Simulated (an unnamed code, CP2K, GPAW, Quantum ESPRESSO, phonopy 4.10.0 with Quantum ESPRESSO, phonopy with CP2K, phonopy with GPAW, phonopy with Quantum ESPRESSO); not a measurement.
## ZrO2 (Cubic zirconia): phonons from several programs

Wanted: supercells of ZrO2 (Cubic zirconia) of one size, with several sources of forces.

Program: Quantum ESPRESSO 7.5. Level of theory: DFT PBE, scalar-relativistic, plane waves, JTH PAW pseudopotentials (first level). Results are calculated unless marked as measured.

The database entry behind the starting cell differs from later determinations by our own check (about 0.5 % short), so it need not match the best structure at ambient conditions.

### Step 1. Starting point

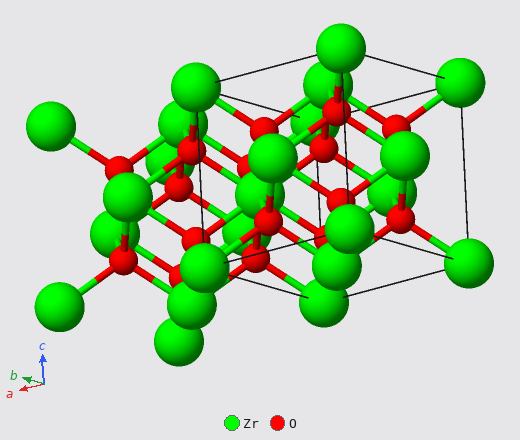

The cell as given, from a free direction (zirconium green, oxygen red). 2×1×1 cells are drawn. This picture shows the conventional cell, with its axes. Some periodic images of atoms are drawn too.

### Step 2. A probe with smearing

A cheap run with smearing and empty bands tells whether the crystal has a gap, which sets the smearing width and the k meshes later on.

This step: DFT PBE, scalar-relativistic, plane waves, PAW; PAW set soft_1 (unnamed code).

input.yaml

```yaml
crystal:
  lattice:
    - [-2.535, 0.0, 2.535]
    - [0.0, 2.535, 2.535]
    - [-2.535, 2.535, 0.0]
  atoms:
    - { symbol: Zr, position: [0.0, 0.0, 0.0] }
    - { symbol: O, position: [0.75, 0.75, 0.75] }
    - { symbol: O, position: [0.25, 0.25, 0.25] }
kpoints:
  mp_grid: { grid: [6, 6, 6] }
hamiltonian:
  xc: pbe
  pseudopotentials: { kind: paw, paw: { folder: soft_1 } }
scf:
  occupations: { method: gaussian, width: 0.1 }
output:
  forces: true
  stress: true
  eigenvalues: true
```

Started as:

```
> dft run input.yaml --threads 4 --pin off --max-ram 17408MiB --backend cpu --events-out ev --progress --plain --runs-dir out
```

Numbers of over 12 decimals in the logs are rounded to 6 here.

The program printed:

```text
Engine: dft, aarch64-unknown-linux-gnu
Pseudopotentials: kind: paw
Pseudopotential: Zr, paw, valence charge 12, recommended cutoff 420 eV (normal), soft_1/Zr.paw
Pseudopotential: O, paw, valence charge 6, recommended cutoff 420 eV (normal), soft_1/O.paw
Functional definition: PBE
  parameter kappa = 0.804
  parameter beta = 0.066725
  exchange = pbe_x(kappa = kappa, mu = beta*pi^2/3)
  correlation = pbe_c(beta = beta)
Crystal: 3 atoms, lattice volume = 32.581 Å³
Basis set: ecut = 420 eV, 609 PW (Γ), exchange–correlation on 48×48×48 points (8 copies of the dense FFT grid, shifted against one another)
Bands: 16, of which v1, the nominal top of the filled ones, is band 12 counted from 1 (11 counted from 0)
Symmetry: 48 space group operations
Space group: Fm-3m (ITA 225), of the structure as read, at distance tolerance 3.2e-5 Å
k-points: 16 of 216
Non-local potential: Zr, projectors of the file, l = 0: 3, l = 1: 2, l = 2: 2, l = 3: 1
[...]
E_ewald      = -1845.751294
  E_smearing   = -0.000000  (= −TS)
  E_closure    = -0.000000  (closes the sum)
  Σ components = -5323.835838   (vs F -5323.835838, Δ=0.00e0)
--- Forces (eV/Å), atoms counted from 1 ---
  atom   1  Zr     0.00000000     0.00000000    -0.00000000
  atom   2  O      0.00000000     0.00000000     0.00000000
  atom   3  O      0.00000000     0.00000000     0.00000000
  max |Σ_I F_I| component: 5.78e-18 eV/Å
--- Stress (GPa, compression-positive) ---
        6.754355       0.000000       0.000000
        0.000000       6.754355      -0.000000
       -0.000000       0.000000       6.754355
  P = ⅓ Tr σ = 6.7544 GPa (67.544 kbar)
--- Band table (eV; the first three rows and the last of 16) ---
  k-point 0: bands = [... 8 lower, 6.9944, 11.7582, 11.7582, 11.7582, 15.6898, 15.6898, 18.9596, 21.8023]
  k-point 1: bands = [... 8 lower, 7.7208, 11.1552, 11.3070, 11.3070, 16.1419, 16.1419, 19.5614, 21.1292]
  k-point 2: bands = [... 8 lower, 9.1103, 10.2120, 10.7583, 10.7583, 16.4663, 16.4663, 18.6925, 20.9509]
  k-point 15: bands = [... 8 lower, 9.5015, 10.3167, 10.8617, 12.1441, 16.5666, 17.0441, 18.4184, 19.0752]
[key lines of the parts left out:]
SCF converged after 6 iterations
Free energy (F): -5323.835838 eV
Fermi energy:    13.992620 eV
```

It took 0.37 s on 4 threads of Arm Neoverse V1, shared host; peak memory 0.27 GiB; 0.88 s of CPU time.

Worked out from the results:

* pressure: 6.754 GPa
* gap on the k-mesh: 3.396 eV
* volume per atom: 10.86 Å³

A gap of 3.4 eV opens on this mesh, so the crystal is taken as an insulator; the start stands at 6.8 GPa.

### Step 3. Relaxing the cell, Quantum ESPRESSO PBE

A level has its own equilibrium cell, which is sought here; levels that aren't relaxed below take the first one's cell. Plane waves with JTH PAW potentials: the basis doesn't move with the atoms and converges with the cutoff.

This step: DFT PBE, scalar-relativistic, plane waves, JTH PAW pseudopotentials (Quantum ESPRESSO 7.5).

relax.py

```python
import os
import numpy as np
from ase.io import read, write
from ase.calculators.espresso import Espresso, EspressoProfile
from ase.constraints import FixSymmetry
from ase.optimize import BFGS
from ase.filters import FrechetCellFilter

def calculator(label):
    return Espresso(profile=EspressoProfile(command='mpirun -n 4 pw.x -nk 4', pseudo_dir=os.path.abspath('pseudo')), directory=label,
                    pseudopotentials={'Zr': 'Zr.upf', 'O': 'O.upf'}, kpts=(6, 6, 6),
                    input_data=dict(ecutwfc=68.0, ecutrho=340.0, occupations='smearing', smearing='gaussian', degauss=0.002, conv_thr=1e-10,
                                    mixing_beta=0.7, electron_maxstep=200, tprnfor=True, tstress=True))

atoms = read('POSCAR')
atoms.set_constraint(FixSymmetry(atoms, symprec=1e-3))
atoms.calc = calculator('relax')
opt = BFGS(FrechetCellFilter(atoms), trajectory='relax.traj')
if not opt.run(fmax=0.002, steps=80):
    raise RuntimeError('relaxation not converged')
print('cell', atoms.cell.cellpar().round(4), 'volume per atom', round(atoms.get_volume() / len(atoms), 4))
```

POSCAR

```
Zr O 
 1.0000000000000000
    -2.5350000000000001    0.0000000000000000    2.5350000000000001
     0.0000000000000000    2.5350000000000001    2.5350000000000001
    -2.5350000000000001    2.5350000000000001    0.0000000000000000
 Zr  O  
   1   2
Direct
 -0.0000000000000000  0.0000000000000000 -0.0000000000000000
  0.7500000000000000  0.7500000000000000  0.7500000000000000
  0.2500000000000000  0.2500000000000000  0.2500000000000000
```

Started as:

```
> python relax.py
```

The program printed:

```text
[clock times left out]
Step          Energy          fmax
BFGS:    0    -5319.868311        0.417317
BFGS:    1    -5319.875051        0.314265
BFGS:    2    -5319.884754        0.008683
BFGS:    3    -5319.884761        0.000164
cell [ 3.6146  3.6146  3.6146 60.     60.     60.    ] volume per atom 11.1315
```

Relaxation path:

```tsv
step	energy less that of the first step (eV)	volume (Å³)
1	0.0000	32.58
2	-0.0067	32.78
3	-0.0164	33.38
4	-0.0165	33.39
```

```tsv
conventional cell, symmetrised	before	after	change
a (Å)	5.070	5.112	+0.8 %
b (Å)	5.070	5.112	+0.8 %
c (Å)	5.070	5.112	+0.8 %
volume (Å³/atom)	10.86	11.13	+2.5 %
```

Final coordinates:

```
CELL_PARAMETERS angstrom
-2.55592 0.00000 2.55592
0.00000 2.55592 2.55592
-2.55592 2.55592 0.00000
ATOMIC_POSITIONS crystal
Zr 0.00000 0.00000 0.00000
O 0.75000 0.75000 0.75000
O 0.25000 0.25000 0.25000
```

Worked out from the results:

| Quantity | Value |
| --- | --- |
| volume per atom | 11.13 Å³ |

The cutoff is raised for this step, since the stress converges more slowly than the forces and a low one would shrink the cell.

### Step 4. Displaced cells, Quantum ESPRESSO PBE (own cell)

Moving one atom of a 2×2×2 supercell by 0.02 Å and reading all forces gives a row of force constants; symmetry keeps the number of cells small.

forces.py

```python
import os
import numpy as np
from ase.io import read, write
from ase.calculators.espresso import Espresso, EspressoProfile
from glob import glob

def calculator(label):
    return Espresso(profile=EspressoProfile(command='mpirun -n 4 pw.x -nk 4', pseudo_dir=os.path.abspath('pseudo')), directory=label,
                    pseudopotentials={'Zr': 'Zr.upf', 'O': 'O.upf'}, kpts=(3, 3, 3),
                    input_data=dict(ecutwfc=50.0, ecutrho=250.0, occupations='smearing', smearing='gaussian', degauss=0.002, conv_thr=1e-10,
                                    mixing_beta=0.7, electron_maxstep=200, tprnfor=True, tstress=False))

forces = []
for name in sorted(glob('POSCAR-*')):
    atoms = read(name, format='vasp')
    atoms.calc = calculator(name.replace('POSCAR', 'disp'))
    forces.append(atoms.get_forces())
    print(name, 'energy', round(atoms.get_potential_energy(), 6), 'eV  largest force', round(float(abs(forces[-1]).max()), 5), 'eV/A', flush=True)
np.save('forces.npy', np.array(forces))
```

POSCAR

```
Zr O 
 1.0000000000000000
    -2.5559225000000017    0.0000000000000000    2.5559225000000021
     0.0000000000000000    2.5559225000000021    2.5559225000000017
    -2.5559225000000017    2.5559225000000021    0.0000000000000000
 Zr  O  
   1   2
Direct
  0.0000000000000000  0.0000000000000000 -0.0000000000000000
  0.7500000000000000  0.7499999999999999  0.7500000000000001
  0.2500000000000000  0.2500000000000000  0.2500000000000000
```

displace.py

```python
import phonopy
from phonopy.interface.calculator import read_crystal_structure, write_supercells_with_displacements

cell, info = read_crystal_structure('POSCAR', interface_mode='vasp')
ph = phonopy.Phonopy(cell, supercell_matrix=[2, 2, 2], primitive_matrix='P')
ph.generate_displacements(distance=0.02)
write_supercells_with_displacements('vasp', ph.supercell, ph.supercells_with_displacements)
ph.save('phonopy_disp.yaml')
print(len(ph.supercells_with_displacements), 'displaced supercells of', len(ph.supercell), 'atoms')
```

Started as:

```
> python displace.py
> python forces.py
```

The program printed:

```text
POSCAR-001 energy -42558.68317 eV  largest force 0.18161 eV/A
POSCAR-002 energy -42558.683396 eV  largest force 0.16548 eV/A
```

Hardware: 4 MPI ranks.

The largest force components lie between 0.17 and 0.18 eV/Å. The forces are taken at 50 Ry, well under the cutoff of the relaxation, so they carry a larger basis error.

### Step 5. Force constants by phonopy, Quantum ESPRESSO PBE (own cell)

Forces over shifts give the constants, symmetry fills in the rest, and the drift of the forces is removed so that the acoustic modes vanish at Γ. Only wavevectors that fit the supercell are exact.

phonons.py

```python
import numpy as np
import phonopy

ph = phonopy.load('phonopy_disp.yaml', produce_fc=False, is_nac=False)
f = np.load('forces.npy')
ph.forces = f - f.mean(axis=1, keepdims=True)
ph.produce_force_constants()
ph.symmetrize_force_constants()
ph.run_mesh([2, 2, 2], is_gamma_center=True)
for q, w, x in zip(ph.mesh.qpoints, ph.mesh.weights, ph.mesh.frequencies):
    print('q', np.round(q, 4), 'weight', w, 'THz', np.round(x, 3))
ph.run_mesh([15, 15, 15], is_gamma_center=True)
ph.run_thermal_properties(temperatures=[100, 300], cutoff_frequency=0.05)
for t, F, S, C in zip(*ph.thermal_properties.thermal_properties):
    print(f'T {t:.0f} K  F {F:.3f} kJ/mol  S {S:.3f} J/K/mol  Cv {C:.3f} J/K/mol')
```

Started as:

```
> python phonons.py
```

The program printed:

```text
q [0. 0. 0.] weight 1 THz [-0.     0.     0.     6.586  6.586  6.586 16.493 16.493 16.493]
q [-0.5  0.   0. ] weight 4 THz [ 3.229  3.229  7.198 11.355 11.355 14.53  14.53  14.823 16.938]
q [-0.5 -0.5  0. ] weight 3 THz [-6.61   3.443  3.443  8.405  8.405 10.308 16.071 16.071 19.911]
T 100 K  F 17.784 kJ/mol  S 14.109 J/K/mol  Cv 22.824 J/K/mol
T 300 K  F 10.355 kJ/mol  S 58.679 J/K/mol  Cv 57.815 J/K/mol
```

Worked out from the results:

- share of modes beyond 3i cm⁻¹ on the dense interpolated mesh: 0.0113
- lowest frequency on the path: -220.5 cm⁻¹
- highest optical zone-centre mode (no LO-TO term): 550.2 cm⁻¹
- lowest optical zone-centre mode: 219.7 cm⁻¹
- lowest mode on the q mesh (acoustic ones at the zone centre apart): -220.5 cm⁻¹

No LO-TO term; unit eigenvectors of the mass-weighted matrix. Modes at Γ, with each element's share of the kinetic energy:

```tsv
mode	frequency (cm⁻¹)	symmetry	Zr %	O %
1	0.0	T1u	74	26
2	0.0	T1u	74	26
3	0.0	T1u	74	26
4	219.7	T1u	26	74
5	219.7	T1u	26	74
6	219.7	T1u	26	74
7	550.2	T2g	0	100
8	550.2	T2g	0	100
9	550.2	T2g	0	100
```

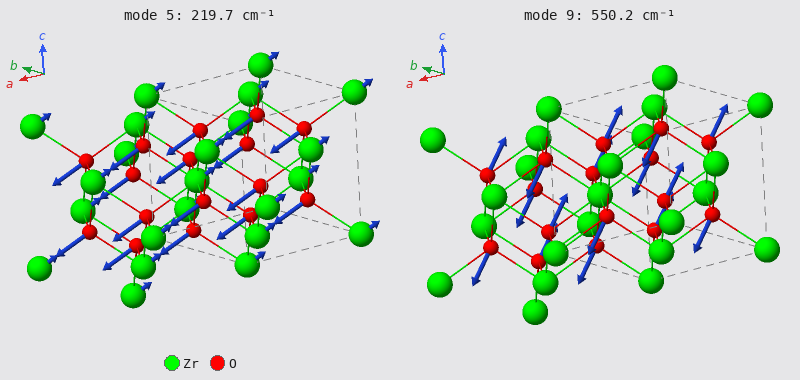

Displacement patterns of modes 5 and 9 at Γ; arrows are exaggerated. 2×1×1 conventional cells are drawn. Some periodic images of atoms are drawn too.

Frequencies (cm⁻¹) at each irreducible wavevector; negative means imaginary. Frequencies by wavevector:

```tsv
q (fractions)	star	mode 1	mode 2	mode 3	mode 4	mode 5	mode 6	mode 7	mode 8	mode 9
0 0 0	1	0	0	0	219.7	219.7	219.7	550.2	550.2	550.2
-0.5 0 0	4	107.7	107.7	240.1	378.8	378.8	484.7	484.7	494.4	565
-0.5 -0.5 0	3	-220.5	114.8	114.8	280.4	280.4	343.8	536.1	536.1	664.1
```

Phonopy, no LO-TO term. The phonon branches at the labelled points (cm⁻¹):

```tsv
point	branch 1	branch 2	branch 3	branch 4	branch 5	branch 6	branch 7	branch 8	branch 9
Γ	0	0	0	220	220	220	550	550	550
X	-220	115	115	280	280	344	536	536	664
U	-72	114	192	290	302	351	522	548	641
jump to K	-72	114	192	290	302	351	522	548	641
Γ	0	0	0	220	220	220	550	550	550
L	108	108	240	379	379	485	485	494	565
W	109	153	167	253	253	441	441	611	614
X	-220	115	115	280	280	344	536	536	664
```

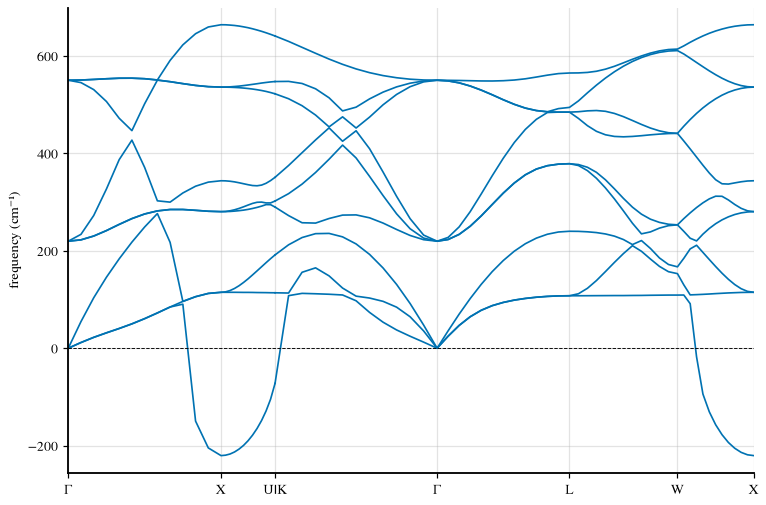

Phonon branches along the path.

The phonon density of states has structure finer than the step of the table below, so its rows give means over 50 cm⁻¹, whole bins alone (the curve runs from -225 to 693 cm⁻¹). Peaks (cm⁻¹: height): O 282.9: 0.0199, 433.1: 0.0120, 554.3: 0.0317; Zr 109.7: 0.0459, 231.0: 0.0149.

Phonopy on the run's constants, 19x19x19 mesh, Gaussian sigma 6.6 cm-1. Phonon density of states against wavenumber; means over each step; values in 1/cm⁻¹/cell:

```tsv
wavenumber (cm⁻¹)	O	Zr
-200	3.7e-4	0
-150	6.5e-4	0
-100	6.7e-4	3.5e-6
-50	3.1e-4	3.5e-6
0	5.8e-5	8.7e-5
50	8.1e-4	0.00263
100	0.00183	0.0235
150	0.00257	0.00764
200	0.00323	0.00729
250	0.00878	0.0103
300	0.0151	0.00579
350	0.0113	0.00163
400	0.00916	4.2e-4
450	0.00997	3.5e-4
500	0.0159	1.4e-4
550	0.0243	1.6e-4
600	0.0117	4.8e-5
650	0.00335	4.2e-6
```

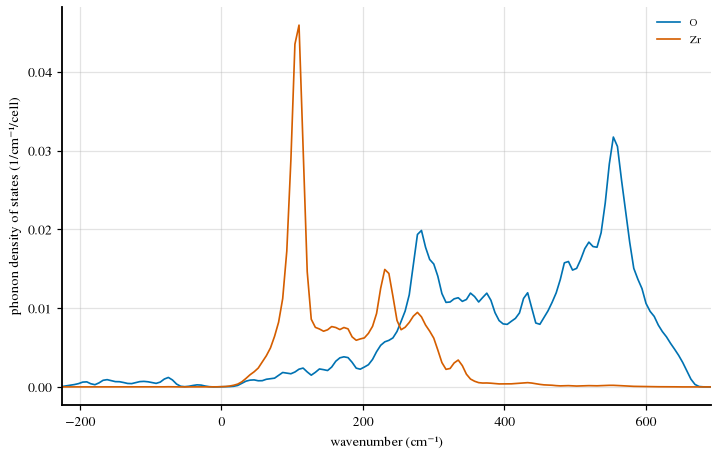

Phonon density of states, plotted against wavenumber.

The thermal lines of the log leave the imaginary modes out and are not taken as results.

The lowest mode on the 2×2×2 mesh, acoustic ones at Γ apart, is imaginary, 220i cm⁻¹.

### Step 6. Relaxing the cell, GPAW PBE

A level has its own equilibrium cell, which is sought here; levels that aren't relaxed below take the first one's cell. Plane waves don't move with the atoms and converge with the cutoff; the PAW setups add fixed atomic parts.

This step: DFT PBE, scalar-relativistic, plane waves, GPAW PAW setups (GPAW 26.7.0).

relax.py

```python
import os
import numpy as np
from ase.io import read, write
from gpaw import GPAW, PW, FermiDirac
from ase.constraints import FixSymmetry
from ase.optimize import BFGS
from ase.filters import FrechetCellFilter

def calculator(label):
    return GPAW(mode=PW(850), xc='PBE', kpts={'size': (6, 6, 6), 'gamma': True}, occupations=FermiDirac(0.01),
                convergence={'forces': 1e-4, 'density': 1e-7}, maxiter=200, txt=label + '.txt')

atoms = read('POSCAR')
atoms.set_constraint(FixSymmetry(atoms, symprec=1e-3))
atoms.calc = calculator('relax')
opt = BFGS(FrechetCellFilter(atoms), trajectory='relax.traj')
if not opt.run(fmax=0.002, steps=80):
    raise RuntimeError('relaxation not converged')
print('cell', atoms.cell.cellpar().round(4), 'volume per atom', round(atoms.get_volume() / len(atoms), 4))
```

POSCAR is that of step 4.

Started as:

```
> mpirun -n 4 gpaw python relax.py
```

The program printed:

```text
[clock times left out]
Step          Energy          fmax
BFGS:    0      -28.007633        0.085838
BFGS:    1      -28.007890        0.065980
BFGS:    2      -28.008251        0.000579
cell [ 3.6082  3.6082  3.6082 60.     60.     60.    ] volume per atom 11.0726
cell [ 3.6082  3.6082  3.6082 60.     60.     60.    ] volume per atom 11.0726
cell [ 3.6082  3.6082  3.6082 60.     60.     60.    ] volume per atom 11.0726
cell [ 3.6082  3.6082  3.6082 60.     60.     60.    ] volume per atom 11.0726
```

Hardware: 4 MPI ranks.

The steps of the relaxation:

```tsv
step	energy less that of the first step (eV)	volume (Å³)
1	0.0000	33.39
2	-0.0003	33.35
3	-0.0006	33.22
```

```tsv
conventional cell, symmetrised	before	after	change
a (Å)	5.112	5.103	-0.2 %
b (Å)	5.112	5.103	-0.2 %
c (Å)	5.112	5.103	-0.2 %
volume (Å³/atom)	11.13	11.07	-0.5 %
```

Final coordinates:

```
Zr O
1.0
    -2.55141    0.00000    2.55141
     0.00000    2.55141    2.55141
    -2.55141    2.55141    0.00000
Zr O
1 2
Direct
  0.00000 0.00000 0.00000
  0.75000 0.75000 0.75000
  0.25000 0.25000 0.25000
```

Worked out from the results:

| Property | Result |
| --- | --- |
| volume per atom | 11.07 Å³ |

Its volume is 0.5 % below that of the first level. The cutoff is raised for this step, since the stress converges more slowly than the forces and a low one would shrink the cell.

### Step 7. Displaced cells, GPAW PBE (own cell)

forces.py

```python
import os
import numpy as np
from ase.io import read, write
from gpaw import GPAW, PW, FermiDirac
from glob import glob
from ase.parallel import parprint, world

def calculator(label):
    return GPAW(mode=PW(650), xc='PBE', kpts={'size': (3, 3, 3), 'gamma': True}, occupations=FermiDirac(0.01),
                convergence={'forces': 1e-4, 'density': 1e-7}, maxiter=200, txt=label + '.txt')

forces = []
for name in sorted(glob('POSCAR-*')):
    atoms = read(name, format='vasp')
    atoms.calc = calculator(name.replace('POSCAR', 'disp'))
    forces.append(atoms.get_forces())
    parprint(name, 'energy', round(atoms.get_potential_energy(), 6), 'eV  largest force', round(float(abs(forces[-1]).max()), 5), 'eV/A', flush=True)
if world.rank == 0:
    np.save('forces.npy', np.array(forces))
```

POSCAR

```
Zr O 
 1.0000000000000000
    -2.5514104000000004    0.0000000000000000    2.5514104000000004
     0.0000000000000000    2.5514104000000040    2.5514104000000013
    -2.5514104000000004    2.5514104000000031    0.0000000000000000
 Zr  O  
   1   2
Direct
 -0.0000000000000000  0.0000000000000000 -0.0000000000000000
  0.7499999999999999  0.7499999999999998  0.7500000000000002
  0.2500000000000000  0.2500000000000000  0.2500000000000001
```

displace.py is that of step 4.

Started as:

```
> python displace.py
> mpirun -n 4 gpaw python forces.py
```

The program printed:

```text
POSCAR-001 energy -223.507135 eV  largest force 0.1824 eV/A
POSCAR-002 energy -223.507354 eV  largest force 0.16651 eV/A
```

Hardware: 4 MPI ranks.

Numbers from this step:

| Item | Value |
| --- | --- |
| net force left over, by displaced cell | 2.00e-5, 5.00e-5 eV/Å |

The largest force components lie between 0.17 and 0.18 eV/Å. The forces are taken at 650 eV, well under the cutoff of the relaxation, so they carry a larger basis error.

(Part 1 of 3 ends here.)

[Host names and launcher messages were left out of these logs when they were recorded.]

[Logs are printed without paths, hosts, clocks, repeated set-up lines and the standing remarks that a program may print on its own settings, such as how far it seeks lower states.]

[Hosts, paths, dates, database ids (printed as entryN), source tags and the programs' standing remarks are cut or masked in the printed files.]
